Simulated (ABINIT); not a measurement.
Run report: MgS, phonon calculation (part 1 of 3)

MgS (Fm-3m, 2 atoms in the cell), computed with Kohn-Sham DFT of a periodic cell, LDA, PseudoDojo NC SR LDA v0.4.1 standard, no spin polarisation (ABINIT 10.8.3).

The structure derives from an entry of the Crystallography Open Database.

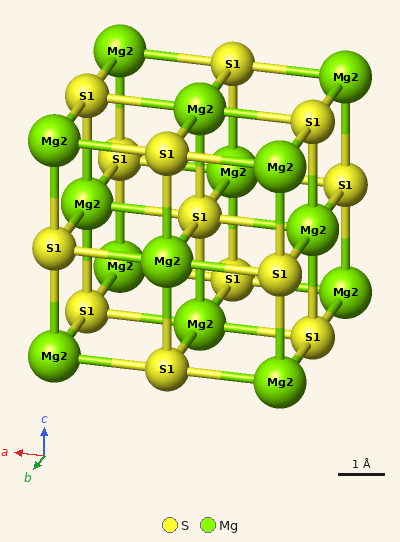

Figure 1. The structure (ball-and-stick view of the cell 4 times as large as that of the calculation, set on its symmetry axes, seen at an oblique angle; atoms are numbered from 1 in the order of the input). An atom can appear more than once, as a periodic image. Near neighbours in the periodic cell (some may lie outside the picture): S has 6 Mg at 2.60 Å; Mg has 6 S at 2.60 Å.

### Input
```
ndtset 3

pp_dirpath "./"
pseudos "S.upf, Mg.upf"

acell 3*1.0 Angstrom
rprim
     0.0000000000     2.6016500000     2.6016500000
     2.6016500000     0.0000000000     2.6016500000
     2.6016500000     2.6016500000     0.0000000000
ntypat 2
znucl 16 12
natom 2
typat 1 2
xred
            1/2            1/2            1/2
            0.0            0.0            0.0

ecut 40.0

ngkpt 4 4 4
nshiftk 4
shiftk
     0.5000000000     0.5000000000     0.5000000000
     0.5000000000     0.0000000000     0.0000000000
     0.0000000000     0.5000000000     0.0000000000
     0.0000000000     0.0000000000     0.5000000000

ixc 7

nband 8
occopt 1

nstep 80
diemac 6.0

prteig 0
prtebands 0
prtwf 0
prtden 0
prtpot 0

kptopt1 1
tolvrs1 1.0e-15
prtwf1 1

iscf2 -3
rfelfd2 2
rfdir2 1 1 1
getwfk2 1
kptopt2 2
nqpt2 1
qpt2 0.0 0.0 0.0
tolwfr2 1.0e-18
prtwf2 1

rfelfd3 3
rfphon3 1
rfatpol3 1 2
rfdir3 1 1 1
getwfk3 1
getddk3 2
kptopt3 2
nqpt3 1
qpt3 0.0 0.0 0.0
tolvrs3 1.0e-10
```

### File mrgddb.in
```
merged_DDB
MgS
2
runo_DS1_DDB
runo_DS3_DDB
```

### File anaddb.abi
```
ddb_filepath "merged_DDB"
output_file "anaddb.abo"
outdata_prefix "ana"
asr 1
chneut 1
dipdip 1
dieflag 1
enunit 0
nfreq 1
frmin 0.0
frmax 0.0
eivec 1
nph1l 1
qph1l 0.0 0.0 0.0 1.0
nph2l 3
qph2l
  1.0 0.0 0.0 0.0
  0.0 1.0 0.0 0.0
  0.0 0.0 1.0 0.0
```

Command:
```bash
abinit run.abi > log 2>&1
mrgddb < mrgddb.in > mrgddb.log 2>&1
anaddb anaddb.abi > anaddb.log 2>&1
```

### The program's output
```
.Version 10.8.3 of ABINIT
 DATASET    1 : space group Fm -3 m (#225); Bravais cF (face-center cubic)
================================================================================
 Values of the parameters that define the memory need for DATASET  1.
     intxc =       0    ionmov =       0      iscf =       7    lmnmax =       6
     lnmax =       6     mgfft =      40  mpssoang =       3    mqgrid =    3001
     natom =       2  nloc_mem =       1    nspden =       1   nspinor =       1
    nsppol =       1      nsym =      48    n1xccc =    2501    ntypat =       2
    occopt =       1   xclevel =       1
       mpw =        2883          nfft =       64000          nkpt =          10
================================================================================
================================================================================

 DATASET    2 : space group Fm -3 m (#225); Bravais cF (face-center cubic)
================================================================================
 Values of the parameters that define the memory need for DATASET  2 (RF).
     intxc =       0      iscf =      -3    lmnmax =       6     lnmax =       6
     mgfft =      40  mpssoang =       3    mqgrid =    3001     natom =       2
  nloc_mem =       1    nspden =       1   nspinor =       1    nsppol =       1
      nsym =      48    n1xccc =    2501    ntypat =       2    occopt =       1
   xclevel =       1
      nfft =       64000          nkpt =         128
================================================================================
================================================================================

 DATASET    3 : space group Fm -3 m (#225); Bravais cF (face-center cubic)
================================================================================
 Values of the parameters that define the memory need for DATASET  3 (RF).
     intxc =       0      iscf =       7    lmnmax =       6     lnmax =       6
     mgfft =      40  mpssoang =       3    mqgrid =    3001     natom =       2
  nloc_mem =       1    nspden =       1   nspinor =       1    nsppol =       1
      nsym =      48    n1xccc =    2501    ntypat =       2    occopt =       1
   xclevel =       1
      nfft =       64000          nkpt =         128
================================================================================
================================================================================

--------------------------------------------------------------------------------
------------- Echo of variables that govern the present computation ------------
--------------------------------------------------------------------------------
 -outvars: echo values of preprocessed input variables --------
            acell      1.8897261259E+00  1.8897261259E+00  1.8897261259E+00 Bohr
              amu      3.20660000E+01  2.43050000E+01
           diemac      6.00000000E+00
             ecut      4.00000000E+01 Hartree
           getddk1          0
           getddk2          0
           getddk3          2
           getwfk1          0
           getwfk2          1
           getwfk3          1
             iscf1          7
             iscf2         -3
             iscf3          7
              ixc           7
           jdtset        1    2    3
                       outvar_i_n : Printing only first  50 k-points.
           kptopt1          1
           kptopt2          2
           kptopt3          2
         kptrlatt        4   -4    4     -4    4    4     -4   -4    4
          kptrlen      3.93312478E+01
            natom           2
            nband1          8
            nband2          8
            nband3          8
           ndtset           3
            ngfft          40      40      40
             nkpt1         10
             nkpt2        128
             nkpt3        128
             nqpt1          0
             nqpt2          1
             nqpt3          1
            nstep          80
             nsym          48
           ntypat           2
        optdriver1          0
        optdriver2          1
        optdriver3          1
           prtden           0
        prtebands           0
           prteig           0
            prtwf1          1
            prtwf2          1
            prtwf3          0
           rfelfd1          0
           rfelfd2          2
           rfelfd3          3
           rfphon1          0
           rfphon2          0
           rfphon3          1
            rprim      0.0000000000E+00  2.6016500000E+00  2.6016500000E+00
                       2.6016500000E+00  0.0000000000E+00  2.6016500000E+00
                       2.6016500000E+00  2.6016500000E+00  0.0000000000E+00
           shiftk      5.00000000E-01  5.00000000E-01  5.00000000E-01
          spgroup         225
           tolvrs1     1.00000000E-15
           tolvrs2     0.00000000E+00
           tolvrs3     1.00000000E-10
           tolwfr1     0.00000000E+00
           tolwfr2     1.00000000E-18
           tolwfr3     0.00000000E+00
            typat      1  2
                       outvars : Printing only first  50 k-points.
           xangst      2.6016500000E+00  2.6016500000E+00  2.6016500000E+00
                       0.0000000000E+00  0.0000000000E+00  0.0000000000E+00
            xcart      4.9164059755E+00  4.9164059755E+00  4.9164059755E+00
                       0.0000000000E+00  0.0000000000E+00  0.0000000000E+00
             xred      5.0000000000E-01  5.0000000000E-01  5.0000000000E-01
                       0.0000000000E+00  0.0000000000E+00  0.0000000000E+00
            znucl       16.00000   12.00000

================================================================================

 chkinp: Checking input parameters for consistency, jdtset=   1.

 chkinp: Checking input parameters for consistency, jdtset=   2.

 chkinp: Checking input parameters for consistency, jdtset=   3.

================================================================================
== DATASET  1 ==================================================================

--- !DatasetInfo
iteration_state: {dtset: 1, }
dimensions: {natom: 2, nkpt: 10, mband: 8, nsppol: 1, nspinor: 1, nspden: 1, mpw: 2883, }
cutoff_energies: {ecut:  40.0, pawecutdg:  -1.0, }
electrons: {nelect:   1.60000000E+01, charge:   0.00000000E+00, occopt:   1.00000000E+00, tsmear:   1.00000000E-02, }
meta: {optdriver: 0, ionmov: 0, optcell: 0, iscf: 7, paral_kgb: 0, }
...

 Exchange-correlation functional for the present dataset will be:
  LDA: Perdew-Wang 92 LSD fit to Ceperley-Alder data - ixc=7
  J.P.Perdew and Y.Wang, PRB 45, 13244 (1992)

 Real(R)+Recip(G) space primitive vectors, cartesian coordinates (Bohr,Bohr^-1):
 R(1)=  0.0000000  4.9164060  4.9164060  G(1)= -0.1017003  0.1017003  0.1017003
 R(2)=  4.9164060  0.0000000  4.9164060  G(2)=  0.1017003 -0.1017003  0.1017003
 R(3)=  4.9164060  4.9164060  0.0000000  G(3)=  0.1017003  0.1017003 -0.1017003
 Unit cell volume ucvol=  2.3766937E+02 bohr^3
 Angles (23,13,12)=  6.00000000E+01  6.00000000E+01  6.00000000E+01 degrees

 getcut: wavevector=  0.0000  0.0000  0.0000  ngfft=  40  40  40
         ecut(hartree)=     40.000   => boxcut(ratio)=   2.02070

--- Pseudopotential description ------------------------------------------------
- pspini: atom type   1  psp file is ./S.upf
  16.00000   6.00000  180309                  znucl, zion, pspdat
12 -1012 2 -1 1132                            pspcod,pspxc,lmax,lloc,mmax
     nproj     2     2     2

- pspini: atom type   2  psp file is ./Mg.upf
  12.00000  10.00000  180309                  znucl, zion, pspdat
12 -1012 1 -1 1510                            pspcod,pspxc,lmax,lloc,mmax
     nproj     2     2     0

   2.86110328E+02                                ecore*ucvol(ha*bohr**3)
--------------------------------------------------------------------------------

================================================================================

--- !BeginCycle
iteration_state: {dtset: 1, }
solver: {iscf: 7, nstep: 80, nline: 4, wfoptalg: 0, }
tolerances: {tolvrs: 1.00E-15, }
...

     iter   Etot(hartree)      deltaE(h)  residm     vres2
 ETOT  1  -70.401860082008    -7.040E+01 1.497E-01 1.304E+02
 ETOT  2  -70.446443175761    -4.458E-02 1.723E-06 1.756E+01
 ETOT  3  -70.448910611033    -2.467E-03 2.148E-05 2.112E-01
 ETOT  4  -70.448928981529    -1.837E-05 1.499E-07 1.555E-03
 ETOT  5  -70.448929271994    -2.905E-07 1.351E-08 3.690E-04
 ETOT  6  -70.448929354174    -8.218E-08 1.175E-09 1.531E-06
 ETOT  7  -70.448929354479    -3.052E-10 6.023E-12 3.486E-08
 ETOT  8  -70.448929354489    -1.006E-11 7.403E-14 5.310E-11
 ETOT  9  -70.448929354488     1.108E-12 8.920E-17 5.896E-13
 ETOT 10  -70.448929354481     7.645E-12 9.394E-19 6.744E-16

 At SCF step   10       vres2   =  6.74E-16 < tolvrs=  1.00E-15 =>converged.

 Cartesian components of stress tensor (hartree/bohr^3)
  sigma(1 1)=  1.11935588E-04  sigma(3 2)=  0.00000000E+00
  sigma(2 2)=  1.11935588E-04  sigma(3 1)=  0.00000000E+00
  sigma(3 3)=  1.11935588E-04  sigma(2 1)=  0.00000000E+00

--- !ResultsGS
iteration_state: {dtset: 1, }
comment   : Summary of ground state results
lattice_vectors:
- [  0.0000000,   4.9164060,   4.9164060, ]
- [  4.9164060,   0.0000000,   4.9164060, ]
- [  4.9164060,   4.9164060,   0.0000000, ]
lattice_lengths: [   6.95285,    6.95285,    6.95285, ]
lattice_angles: [ 60.000,  60.000,  60.000, ] # degrees, (23, 13, 12)
lattice_volume:   2.3766937E+02
convergence: {deltae:  7.645E-12, res2:  6.744E-16, residm:  9.394E-19, diffor: null, }
etotal    :  -7.04489294E+01
entropy   :   0.00000000E+00
fermie    :   1.47746783E-01
cartesian_stress_tensor: # hartree/bohr^3
- [  1.11935588E-04,   0.00000000E+00,   0.00000000E+00, ]
- [  0.00000000E+00,   1.11935588E-04,   0.00000000E+00, ]
- [  0.00000000E+00,   0.00000000E+00,   1.11935588E-04, ]
pressure_GPa:  -3.2933E+00
xred      :
- [  5.0000E-01,   5.0000E-01,   5.0000E-01,  S]
- [  0.0000E+00,   0.0000E+00,   0.0000E+00, Mg]
cartesian_forces: # hartree/bohr
- [ -0.00000000E+00,  -0.00000000E+00,  -0.00000000E+00, ]
- [ -0.00000000E+00,  -0.00000000E+00,  -0.00000000E+00, ]
force_length_stats: {min:   0.00000000E+00, max:   0.00000000E+00, mean:   0.00000000E+00, }
...

 Integrated electronic density in atomic spheres:
 ------------------------------------------------
 Atom  Sphere_radius  Integrated_density
    1        2.00000          3.94737701
    2        2.00000          8.27484178
================================================================================

 ----iterations are completed or convergence reached----

 Mean square residual over all n,k,spin=   48.403E-20; max=  93.935E-20
 reduced coordinates (array xred) for    2 atoms
       0.500000000000      0.500000000000      0.500000000000
       0.000000000000      0.000000000000      0.000000000000
 rms dE/dt=  0.0000E+00; max dE/dt=  0.0000E+00; dE/dt below (all hartree)
    1       0.000000000000      0.000000000000      0.000000000000
    2       0.000000000000      0.000000000000      0.000000000000

 cartesian coordinates (angstrom) at end:
    1      2.60165000000000     2.60165000000000     2.60165000000000
    2      0.00000000000000     0.00000000000000     0.00000000000000

 cartesian forces (hartree/bohr) at end:
    1     -0.00000000000000    -0.00000000000000    -0.00000000000000
    2     -0.00000000000000    -0.00000000000000    -0.00000000000000
 frms,max,avg= 0.0000000E+00 0.0000000E+00   0.000E+00  0.000E+00  0.000E+00 h/b

 cartesian forces (eV/Angstrom) at end:
    1     -0.00000000000000    -0.00000000000000    -0.00000000000000
    2     -0.00000000000000    -0.00000000000000    -0.00000000000000
 frms,max,avg= 0.0000000E+00 0.0000000E+00   0.000E+00  0.000E+00  0.000E+00 e/A
 length scales=  1.889726125908  1.889726125908  1.889726125908 bohr
              =  1.000000000000  1.000000000000  1.000000000000 angstroms
 Fermi (or HOMO) energy (hartree) =   0.14775   Average Vxc (hartree)=  -0.37594
 Eigenvalues (hartree) for nkpt=  10  k points:
 kpt#   1, nband=  8, wtk=  0.09375, kpt= -0.1250 -0.2500  0.0000 (reduced coord)
  -2.57013   -1.37262   -1.37255   -1.37254   -0.29389    0.06467    0.12879    0.13083
 prteigrs : prtvol=0 or 1, do not print more k-points.

--- !EnergyTerms
iteration_state     : {dtset: 1, }
comment             : Components of total free energy in Hartree
kinetic             :  3.77249264099496E+01
hartree             :  2.21237567636947E+01
xc                  : -1.09193027201442E+01
Ewald energy        : -3.83567382364803E+01
psp_core            :  1.20381659547425E+00
local_psp           : -6.55934324131584E+01
non_local_psp       : -1.66319557538162E+01
total_energy        : -7.04489293544807E+01
total_energy_eV     : -1.91701302728060E+03
band_energy         : -1.34833343819761E+01
...

 Cartesian components of stress tensor (hartree/bohr^3)
  sigma(1 1)=  1.11935588E-04  sigma(3 2)=  0.00000000E+00
  sigma(2 2)=  1.11935588E-04  sigma(3 1)=  0.00000000E+00
  sigma(3 3)=  1.11935588E-04  sigma(2 1)=  0.00000000E+00

-Cartesian components of stress tensor (GPa)         [Pressure= -3.2933E+00 GPa]
- sigma(1 1)=  3.29325870E+00  sigma(3 2)=  0.00000000E+00
- sigma(2 2)=  3.29325870E+00  sigma(3 1)=  0.00000000E+00
- sigma(3 3)=  3.29325870E+00  sigma(2 1)=  0.00000000E+00

================================================================================
== DATASET  2 ==================================================================

--- !DatasetInfo
iteration_state: {dtset: 2, }
dimensions: {natom: 2, nkpt: 128, mband: 8, nsppol: 1, nspinor: 1, nspden: 1, mpw: 2883, }
cutoff_energies: {ecut:  40.0, pawecutdg:  -1.0, }
electrons: {nelect:   1.60000000E+01, charge:   0.00000000E+00, occopt:   1.00000000E+00, tsmear:   1.00000000E-02, }
meta: {optdriver: 1, rfelfd: 2, }
...

 mkfilename : getwfk/=0, take file _WFK from output of DATASET   1.

 Exchange-correlation functional for the present dataset will be:
  LDA: Perdew-Wang 92 LSD fit to Ceperley-Alder data - ixc=7
  J.P.Perdew and Y.Wang, PRB 45, 13244 (1992)

 Real(R)+Recip(G) space primitive vectors, cartesian coordinates (Bohr,Bohr^-1):
 R(1)=  0.0000000  4.9164060  4.9164060  G(1)= -0.1017003  0.1017003  0.1017003
 R(2)=  4.9164060  0.0000000  4.9164060  G(2)=  0.1017003 -0.1017003  0.1017003
 R(3)=  4.9164060  4.9164060  0.0000000  G(3)=  0.1017003  0.1017003 -0.1017003
 Unit cell volume ucvol=  2.3766937E+02 bohr^3
 Angles (23,13,12)=  6.00000000E+01  6.00000000E+01  6.00000000E+01 degrees
 setup1 : take into account q-point for computing boxcut.

 getcut: wavevector=  0.0000  0.0000  0.0000  ngfft=  40  40  40
         ecut(hartree)=     40.000   => boxcut(ratio)=   2.02070
--------------------------------------------------------------------------------

 ==>  initialize data related to q vector <==

 The list of irreducible perturbations for this q vector is:
    1)    idir= 1    ipert=   3
    2)    idir= 2    ipert=   3
    3)    idir= 3    ipert=   3

================================================================================

--------------------------------------------------------------------------------
 Perturbation wavevector (in red.coord.)   0.000000  0.000000  0.000000
 Perturbation : derivative vs k along direction   1
 The set of symmetries contains only one element for this perturbation.
 symkpt : not enough symmetry to change the number of k points.

--------------------------------------------------------------------------------

--------------------------------------------------------------------------------

 Initialisation of the first-order wave-functions :
  ireadwf=   0

--- !BeginCycle
iteration_state: {dtset: 2, }
solver: {iscf: -3, nstep: 80, nline: 4, wfoptalg: 0, }
tolerances: {tolwfr: 1.00E-18, }
...
```
